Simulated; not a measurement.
# How the atoms sit in CoCu₂SnSe₄

CoCu₂SnSe₄ in the tetragonal space group I4̄2m, a = 5.624 Å and c = 11.018 Å. The picture shows the structure after relaxing cell and atoms with PBEsol.

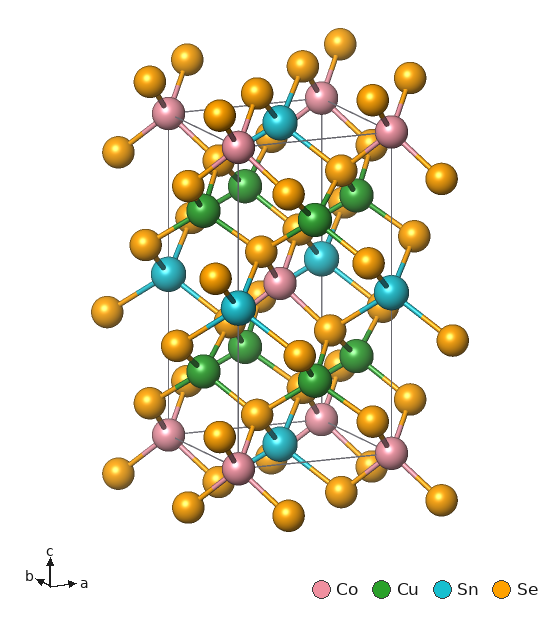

Thin lines mark the conventional cell. Atoms beyond the cell are drawn where they complete the neighbours of those inside.

## Questions

1. By how many Se atoms is Co surrounded, and in which shape?
2. How many Se atoms surround each Cu, and how are they arranged?
3. By how many Se atoms is Sn surrounded, and in which shape?
4. And seen from Se: to which atoms is it bound?

## Answers

1. Four Se, at the corners of a distorted tetrahedron, 2.32 Å away.
2. Four Se, at the corners of a tetrahedron, 2.38 Å away.
3. Four Se, at the corners of a tetrahedron, 2.63 Å away.
4. To one Co, two Cu and one Sn.

Run time: 7.8 min on 8 threads of Arm Neoverse V1, shared host (cell relaxation, PBEsol, spin-polarised, CoCu2SnSe4, 8 atoms, k-mesh 10×10×10, cutoff 420 eV).
